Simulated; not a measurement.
## Run report: C₃H₅NO, molecular dynamics

C₃H₅NO, computed with RKS revPBE-d3bj/6-31G*.

The geometry comes from this level: PBE0-D4/def2-TZVP. Figures and captions count atoms from 1; the log counts them from 0 in places.

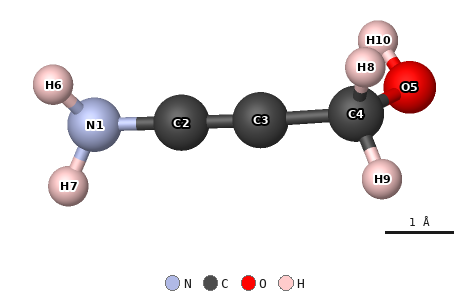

*The input geometry (ball-and-stick view, seen at a tilt; atoms are numbered from 1 in the order of the input).*

Key numbers

- outcome: finished
- mean temperature over the second half: 284 K
- trajectory: 30 steps, 15 fs
- ensemble: nvt_langevin
- temperature in the input: 500 K
- time step: 0.5 fs
- potential energy (last step): −6725.0682 eV
- mean-field energy (last step): −6724.6477 eV
- dispersion energy (last step): −0.4205 eV
- SCF solution under orbital rotations (last step): stable
- largest force (length of the vector) (last step): 2.346 eV/Å
- dipole moment (last step): 3.57 D
- hardware: 2 threads of Arm Neoverse V1, 23 GiB of memory available, shared host
- wall time: 37 s (CPU time 71 s)
- peak memory: 0.43 GiB

So short a trajectory is not equilibrated. The logged temperature at the start can lie below the typed one, since it is counted over all degrees of freedom. The temperature stays far from the 500 K of the thermostat over the second half: the run isn't equilibrated.

Input file
```yaml
crystal:
  periodic: [false, false, false]
  atoms:
    - {symbol: N, position_ang: [1.113437, 0.426975, -2.120936]}
    - {symbol: C, position_ang: [0.478215, 0.069508, -0.996793]}
    - {symbol: C, position_ang: [-0.069311, -0.215103, 0.039022]}
    - {symbol: C, position_ang: [-0.743180, -0.502386, 1.292500]}
    - {symbol: O, position_ang: [-0.450572, 0.409435, 2.336877]}
    - {symbol: H, position_ang: [0.528323, 0.606352, -2.922044]}
    - {symbol: H, position_ang: [1.940222, -0.103474, -2.348183]}
    - {symbol: H, position_ang: [-1.826031, -0.544881, 1.106263]}
    - {symbol: H, position_ang: [-0.447563, -1.488057, 1.662751]}
    - {symbol: H, position_ang: [-0.440540, 1.290432, 1.953440]}
basis:
  gaussian: {orbitals: "6-31G*"}
hamiltonian: {xc: {name: revPBE}, dispersion: d3bj}
md: {timestep: 0.5 fs, n_steps: 30, ensemble: nvt_langevin, temperature: 500, initial_velocities: maxwell_boltzmann, friction: 0.01, seed: 952}
```

Run as:
```bash
dft run in.yaml --threads 2 --pin off --events-out ev --progress --plain --max-ram 4352MiB
```

Output
```
Functional definition: revPBE
  name "revPBE"
  cite "Zhang & Yang, Phys. Rev. Lett. 80, 890 (1998) doi:10.1103/PhysRevLett.80.890"
  cite "Perdew, Burke & Ernzerhof, Phys. Rev. Lett. 77, 3865 (1996) doi:10.1103/PhysRevLett.77.3865"
  parameter kappa = 1.245
  parameter beta = 0.06672455060314922
  exchange = pbe_x(kappa = kappa, mu = beta*pi^2/3)
  correlation = pbe_c(beta = beta)
1028 factors; their error is unknown
mean field evaluation 1: about -6715.7621 eV, gradient 6.5e1 eV
mean field evaluation 2: about -6708.4119 eV, gradient 9.0e1 eV
mean field evaluation 4: about -6724.7924 eV, gradient 5.2e0 eV
mean field evaluation 8: about -6724.8549 eV, gradient 2.3e-1 eV
mean field evaluation 16: about -6724.7992 eV, gradient 2.0e-4 eV
mean field -6724.79922822 eV, -247.1318134044 hartree, gradient 7.1e-6 eV, S^2 0.000000; 0 other end points of the search recorded, 0 dependent functions left out
the calculation of the forces begins
reference -6724.79925913 eV, -247.1318145405 hartree; 19, 19 occupied and 66, 66 virtual orbitals, 1028 factors
md step     0: t =     0.00 fs  T =   450.0 K  F+E_penalty+E_count = -6725.21946735 eV  E_kin = 0.581670 eV  (28 SCF iters)
these checks for a lower state are left out or cut short: starts, cluster_reference, orbital_swaps, neighbouring_geometries, increment
1028 factors; their error is unknown
mean field -6724.79954940 eV, -247.1318252075 hartree, gradient 2.6e-5 eV, S^2 0.000000; 0 other end points of the search recorded, 0 dependent functions left out
the calculation of the forces begins
reference -6724.79958017 eV, -247.1318263384 hartree; 19, 19 occupied and 66, 66 virtual orbitals, 1028 factors
md step     1: t =     0.50 fs  T =   455.4 K  F+E_penalty+E_count = -6725.22000887 eV  E_kin = 0.588647 eV  (31 SCF iters)
[... from here on the SCF iterations and repeated set-up lines of each step are left out, up to the last step ...]
md step     2: t =     1.00 fs  T =   401.9 K  F+E_penalty+E_count = -6725.20400917 eV  E_kin = 0.519516 eV  (31 SCF iters)
md step     3: t =     1.50 fs  T =   362.4 K  F+E_penalty+E_count = -6725.17996115 eV  E_kin = 0.468480 eV  (31 SCF iters)
md step     4: t =     2.00 fs  T =   335.1 K  F+E_penalty+E_count = -6725.15578753 eV  E_kin = 0.433110 eV  (31 SCF iters)
md step     5: t =     2.50 fs  T =   316.0 K  F+E_penalty+E_count = -6725.13457396 eV  E_kin = 0.408472 eV  (31 SCF iters)
md step     6: t =     3.00 fs  T =   315.1 K  F+E_penalty+E_count = -6725.11828801 eV  E_kin = 0.407249 eV  (31 SCF iters)
md step     7: t =     3.50 fs  T =   316.2 K  F+E_penalty+E_count = -6725.10917001 eV  E_kin = 0.408717 eV  (32 SCF iters)
md step     8: t =     4.00 fs  T =   302.7 K  F+E_penalty+E_count = -6725.10434582 eV  E_kin = 0.391226 eV  (31 SCF iters)
md step     9: t =     4.50 fs  T =   313.2 K  F+E_penalty+E_count = -6725.10329288 eV  E_kin = 0.404852 eV  (32 SCF iters)
md step    10: t =     5.00 fs  T =   293.3 K  F+E_penalty+E_count = -6725.10526336 eV  E_kin = 0.379166 eV  (32 SCF iters)
md step    11: t =     5.50 fs  T =   290.8 K  F+E_penalty+E_count = -6725.10639228 eV  E_kin = 0.375832 eV  (32 SCF iters)
md step    12: t =     6.00 fs  T =   295.1 K  F+E_penalty+E_count = -6725.10264355 eV  E_kin = 0.381492 eV  (32 SCF iters)
md step    13: t =     6.50 fs  T =   291.3 K  F+E_penalty+E_count = -6725.09201908 eV  E_kin = 0.376559 eV  (32 SCF iters)
md step    14: t =     7.00 fs  T =   269.4 K  F+E_penalty+E_count = -6725.07912277 eV  E_kin = 0.348164 eV  (32 SCF iters)
md step    15: t =     7.50 fs  T =   287.2 K  F+E_penalty+E_count = -6725.06537621 eV  E_kin = 0.371292 eV  (32 SCF iters)
md step    16: t =     8.00 fs  T =   266.5 K  F+E_penalty+E_count = -6725.05088659 eV  E_kin = 0.344449 eV  (32 SCF iters)
md step    17: t =     8.50 fs  T =   261.4 K  F+E_penalty+E_count = -6725.04225208 eV  E_kin = 0.337905 eV  (29 SCF iters)
md step    18: t =     9.00 fs  T =   252.4 K  F+E_penalty+E_count = -6725.04006080 eV  E_kin = 0.326267 eV  (31 SCF iters)
md step    19: t =     9.50 fs  T =   248.1 K  F+E_penalty+E_count = -6725.04203811 eV  E_kin = 0.320726 eV  (31 SCF iters)
md step    20: t =    10.00 fs  T =   268.6 K  F+E_penalty+E_count = -6725.04152602 eV  E_kin = 0.347224 eV  (32 SCF iters)
md step    21: t =    10.50 fs  T =   263.8 K  F+E_penalty+E_count = -6725.03507913 eV  E_kin = 0.341046 eV  (32 SCF iters)
md step    22: t =    11.00 fs  T =   259.2 K  F+E_penalty+E_count = -6725.02760264 eV  E_kin = 0.335013 eV  (32 SCF iters)
md step    23: t =    11.50 fs  T =   254.7 K  F+E_penalty+E_count = -6725.02296744 eV  E_kin = 0.329288 eV  (32 SCF iters)
md step    24: t =    12.00 fs  T =   259.5 K  F+E_penalty+E_count = -6725.02387909 eV  E_kin = 0.335447 eV  (32 SCF iters)
md step    25: t =    12.50 fs  T =   289.7 K  F+E_penalty+E_count = -6725.03237265 eV  E_kin = 0.374465 eV  (32 SCF iters)
md step    26: t =    13.00 fs  T =   306.5 K  F+E_penalty+E_count = -6725.04051265 eV  E_kin = 0.396123 eV  (32 SCF iters)
md step    27: t =    13.50 fs  T =   311.5 K  F+E_penalty+E_count = -6725.04798362 eV  E_kin = 0.402678 eV  (32 SCF iters)
md step    28: t =    14.00 fs  T =   328.0 K  F+E_penalty+E_count = -6725.05782780 eV  E_kin = 0.423982 eV  (32 SCF iters)
md step    29: t =    14.50 fs  T =   339.5 K  F+E_penalty+E_count = -6725.06598039 eV  E_kin = 0.438800 eV  (33 SCF iters)
these checks for a lower state are left out or cut short: starts, cluster_reference, orbital_swaps, neighbouring_geometries, increment
1028 factors; their error is unknown
mean field -6724.64764580 eV, -247.1262428534 hartree, gradient 2.3e-5 eV, S^2 0.000000; 0 other end points of the search recorded, 0 dependent functions left out
the calculation of the forces begins
reference -6724.64767576 eV, -247.1262439542 hartree; 19, 19 occupied and 66, 66 virtual orbitals, 1028 factors
1028 factors; their error is unknown
mean field evaluation 256: about -6724.6343 eV, gradient 5.5e0 eV
mean field -6724.64764580 eV, -247.1262428534 hartree, gradient 2.7e-5 eV, S^2 0.000000; 1 other end points of the search recorded, 0 dependent functions left out
the calculation of the forces begins
reference -6724.64767576 eV, -247.1262439542 hartree; 19, 19 occupied and 66, 66 virtual orbitals, 1028 factors
md step    30: t =    15.00 fs  T =   347.3 K  F+E_penalty+E_count = -6725.06815102 eV  E_kin = 0.448875 eV  (29 SCF iters)
```

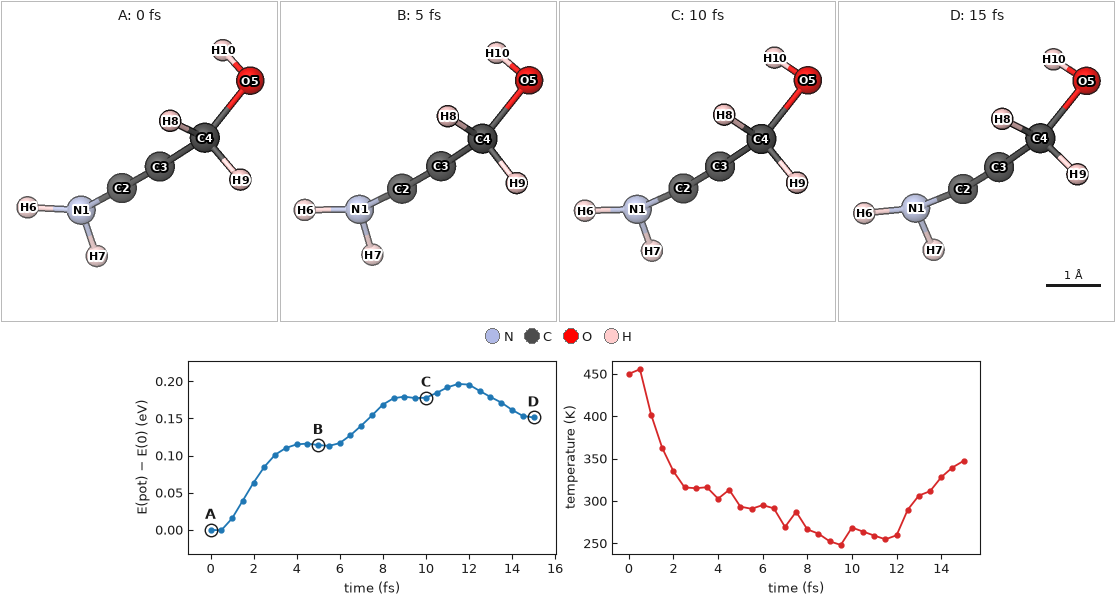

*Frames of the molecular dynamics (ball-and-stick, seen at a tilt) above the curves, on which the letters mark them.*

The trajectory kept here has 31 frames over 15 fs. The temperature starts at 450 K, ranges from 248 to 455 K and averages 284 K over the second half. The potential energy ends 0.151 eV above its first value. After an unweighted best fit of the last frame on the first, the root-mean-square displacement is 0.16 Å.

```
Total energy: -6725.06818097 eV, -247.1416972357 hartree
Atom 0 at     1.122375     0.360151    -2.156864 Å, force     0.464603    -0.261895     0.375644 eV/Å
Atom 1 at     0.582468     0.004717    -0.952364 Å, force    -0.466247    -0.184293     0.316034 eV/Å
Atom 2 at    -0.049303    -0.250744     0.078620 Å, force     0.012460    -0.690932    -0.565842 eV/Å
Atom 3 at    -0.842927    -0.508425     1.301735 Å, force     1.692015     1.625162    -0.025155 eV/Å
Atom 4 at    -0.386168     0.503965     2.287187 Å, force    -0.608786     0.128989    -0.611699 eV/Å
Atom 5 at     0.425140     0.289156    -2.913213 Å, force     0.634271    -0.108283    -0.007909 eV/Å
Atom 6 at     2.064049    -0.061498    -2.350168 Å, force    -1.118263     0.359770    -0.104603 eV/Å
Atom 7 at    -1.894865    -0.421027     1.043918 Å, force    -0.812205     0.191827    -0.018199 eV/Å
Atom 8 at    -0.705168    -1.465211     1.802655 Å, force     0.293471    -0.503066    -0.030910 eV/Å
Atom 9 at    -0.250368     1.299491     1.696787 Å, force    -0.091318    -0.557279     0.672638 eV/Å
Dipole moment:     0.030172    -0.134708    -0.731172 e Å
```

Trajectory as extended XYZ (Å, eV, eV/Å), 10 of the 31 frames kept, from step=0 to step=30
```
10
Properties=species:S:1:pos:R:3:forces:R:3 step=0 time_fs=0.0 energy=-6725.21947 temperature=450.0
N     1.1134    0.4270   -2.1209    0.2579   0.4854  -0.0375
C     0.4782    0.0695   -0.9968    0.6251   0.3024  -1.2471
C    -0.0693   -0.2151    0.0390   -0.7987  -0.4935   1.4505
C    -0.7432   -0.5024    1.2925   -0.0269   0.0066  -0.2896
O    -0.4506    0.4094    2.3369    0.2186  -0.3179   1.1655
H     0.5283    0.6064   -2.9220   -0.2882   0.0643  -0.5020
H     1.9402   -0.1035   -2.3482    0.4516  -0.3030  -0.1981
H    -1.8260   -0.5449    1.1063   -0.4794  -0.0958  -0.0961
H    -0.4476   -1.4881    1.6628    0.0696  -0.3722   0.1913
H    -0.4405    1.2904    1.9534   -0.0295   0.7238  -0.4370
10
Properties=species:S:1:pos:R:3:forces:R:3 step=3 time_fs=1.5 energy=-6725.17996 temperature=362.4
N     1.1115    0.4186   -2.1214   -0.0005   0.8498  -0.3062
C     0.4911    0.0640   -0.9982   -0.5729  -0.3825   1.0418
C    -0.0699   -0.2193    0.0577    0.3253   0.1404  -1.0542
C    -0.7581   -0.5084    1.2896    0.3673   0.9739  -0.0558
O    -0.4457    0.4228    2.3325    0.1669   0.7450   0.4423
H     0.5309    0.5692   -2.9283   -0.5096   0.1766  -0.5461
H     1.9371   -0.0775   -2.3713    1.0624  -0.6575  -0.1500
H    -1.8269   -0.5150    1.1193   -0.9894  -0.1965  -0.2411
H    -0.4625   -1.4814    1.6291    0.1845  -1.0157   0.6471
H    -0.4253    1.3170    1.9002   -0.0339  -0.6336   0.2223
10
Properties=species:S:1:pos:R:3:forces:R:3 step=7 time_fs=3.5 energy=-6725.10917 temperature=316.2
N     1.1099    0.4096   -2.1229    0.3306   0.6058  -1.4482
C     0.5054    0.0552   -0.9957   -1.3934  -0.8787   2.5819
C    -0.0695   -0.2255    0.0771    1.1991   0.6038  -3.0570
C    -0.7763   -0.5149    1.2844    0.3587   0.9902   0.5513
O    -0.4366    0.4386    2.3278    0.0730   1.2757  -0.2653
H     0.5180    0.5308   -2.9518   -0.1204   0.0912   0.2016
H     1.9635   -0.0636   -2.4036    0.3308  -0.2548   0.2517
H    -1.8547   -0.4751    1.1265   -0.6487  -0.3276  -0.2399
H    -0.4763   -1.5040    1.6138   -0.0793  -0.5673   0.6521
H    -0.4063    1.3394    1.8453   -0.0503  -1.5384   0.7719
10
Properties=species:S:1:pos:R:3:forces:R:3 step=10 time_fs=5.0 energy=-6725.10526 temperature=293.3
N     1.1118    0.4038   -2.1283    0.6831   0.1540  -1.5958
C     0.5129    0.0460   -0.9880   -1.1360  -0.7912   2.1265
C    -0.0653   -0.2297    0.0853    1.1726   0.5957  -3.2100
C    -0.7876   -0.5175    1.2806    0.0558   0.6081   0.9512
O    -0.4280    0.4518    2.3234   -0.0569   0.5735  -0.3117
H     0.5024    0.5091   -2.9605    0.1751   0.0064   0.5493
H     1.9975   -0.0598   -2.4223   -0.6064   0.1777   0.5622
H    -1.8881   -0.4469    1.1260    0.0973  -0.4361  -0.1601
H    -0.4874   -1.5308    1.6155   -0.3652   0.1642   0.4517
H    -0.3907    1.3243    1.8184   -0.0194  -1.0523   0.6366
10
Properties=species:S:1:pos:R:3:forces:R:3 step=13 time_fs=6.5 energy=-6725.09202 temperature=291.3
N     1.1157    0.3976   -2.1373    0.9331  -0.2187  -0.7769
C     0.5197    0.0359   -0.9767   -0.4137  -0.4269   0.7399
C    -0.0611   -0.2312    0.0860    0.6306   0.3046  -2.3096
C    -0.7989   -0.5200    1.2798   -0.0373   0.4129   1.0314
O    -0.4193    0.4644    2.3177   -0.2414  -0.8328   0.1460
H     0.4938    0.4868   -2.9530    0.1000  -0.0174   0.3131
H     2.0232   -0.0596   -2.4296   -1.1429   0.3896   0.6704
H    -1.9180   -0.4214    1.1203    0.7003  -0.5517  -0.0572
H    -0.4979   -1.5526    1.6259   -0.5875   0.7460   0.2370
H    -0.3782    1.2934    1.8047    0.0589   0.1943   0.0059
10
Properties=species:S:1:pos:R:3:forces:R:3 step=17 time_fs=8.5 energy=-6725.04225 temperature=261.4
N     1.1235    0.3860   -2.1479    0.1199  -0.1276   0.6130
C     0.5273    0.0243   -0.9588    0.9158   0.2280  -1.7505
C    -0.0549   -0.2297    0.0808   -0.6262  -0.3692  -0.0661
C    -0.8142   -0.5246    1.2831    0.2255   0.6913   0.6907
O    -0.4094    0.4780    2.3102   -0.4887  -2.3230   0.7731
H     0.4810    0.4471   -2.9388    0.0200  -0.0469  -0.0152
H     2.0253   -0.0524   -2.4146   -0.6479   0.0987   0.3875
H    -1.9372   -0.3934    1.1050    0.9572  -0.6449   0.0662
H    -0.5233   -1.5602    1.6463   -0.6514   0.9152   0.0833
H    -0.3604    1.2596    1.7800    0.1758   1.5783  -0.7819
10
Properties=species:S:1:pos:R:3:forces:R:3 step=20 time_fs=10.0 energy=-6725.04153 temperature=268.6
N     1.1274    0.3771   -2.1552   -1.2391   0.3832   1.6510
C     0.5341    0.0178   -0.9489    1.6915   0.6182  -3.1833
C    -0.0504   -0.2294    0.0757   -1.5038  -0.8541   1.4848
C    -0.8257   -0.5259    1.2880    0.7108   1.1433   0.2758
O    -0.4025    0.4837    2.3057   -0.5251  -1.4499   0.1460
H     0.4680    0.4155   -2.9255   -0.0268  -0.0670  -0.2732
H     2.0067   -0.0407   -2.3917    0.6226  -0.5058  -0.0953
H    -1.9326   -0.3836    1.0945    0.6640  -0.5867   0.0884
H    -0.5538   -1.5471    1.6673   -0.5190   0.6213   0.0765
H    -0.3411    1.2704    1.7490    0.1249   0.6975  -0.1707
10
Properties=species:S:1:pos:R:3:forces:R:3 step=23 time_fs=11.5 energy=-6725.02297 temperature=254.7
N     1.1290    0.3702   -2.1597   -2.0402   0.6790   1.9780
C     0.5439    0.0119   -0.9456    1.8241   0.7279  -3.4666
C    -0.0472   -0.2318    0.0722   -1.7786  -1.1111   2.0617
C    -0.8342   -0.5241    1.2918    1.3213   1.6953  -0.0345
O    -0.3958    0.4902    2.3019   -0.5022  -0.1739  -0.7449
H     0.4542    0.3790   -2.9189    0.1098  -0.1005  -0.3082
H     2.0025   -0.0353   -2.3703    1.3201  -0.8065  -0.3955
H    -1.9133   -0.3862    1.0792   -0.0149  -0.3795   0.0505
H    -0.5959   -1.5189    1.6984   -0.2377   0.0136   0.1484
H    -0.3171    1.2958    1.7149   -0.0017  -0.5444   0.7110
10
Properties=species:S:1:pos:R:3:forces:R:3 step=27 time_fs=13.5 energy=-6725.04798 temperature=311.5
N     1.1267    0.3647   -2.1589   -0.7606   0.1309   1.0825
C     0.5654    0.0065   -0.9487    0.7549   0.3251  -1.7028
C    -0.0463   -0.2391    0.0737   -1.0184  -0.9999   0.9748
C    -0.8407   -0.5179    1.2971    1.7773   2.0671  -0.2143
O    -0.3897    0.4977    2.2948   -0.4818   0.6015  -1.1712
H     0.4325    0.3273   -2.9154    0.5227  -0.1241  -0.0643
H     2.0352   -0.0515   -2.3551   -0.0629  -0.1400  -0.2509
H    -1.8952   -0.4015    1.0589   -0.7262  -0.0451  -0.0275
H    -0.6590   -1.4816    1.7528    0.1324  -0.6400   0.1956
H    -0.2776    1.3110    1.6863   -0.1374  -1.1754   1.1782
10
Properties=species:S:1:pos:R:3:forces:R:3 step=30 time_fs=15.0 energy=-6725.06815 temperature=347.3
N     1.1224    0.3602   -2.1569    0.4646  -0.2619   0.3756
C     0.5825    0.0047   -0.9524   -0.4662  -0.1843   0.3160
C    -0.0493   -0.2507    0.0786    0.0125  -0.6909  -0.5658
C    -0.8429   -0.5084    1.3017    1.6920   1.6252  -0.0252
O    -0.3862    0.5040    2.2872   -0.6088   0.1290  -0.6117
H     0.4251    0.2892   -2.9132    0.6343  -0.1083  -0.0079
H     2.0640   -0.0615   -2.3502   -1.1183   0.3598  -0.1046
H    -1.8949   -0.4210    1.0439   -0.8122   0.1918  -0.0182
H    -0.7052   -1.4652    1.8027    0.2935  -0.5031  -0.0309
H    -0.2504    1.2995    1.6968   -0.0913  -0.5573   0.6726
```
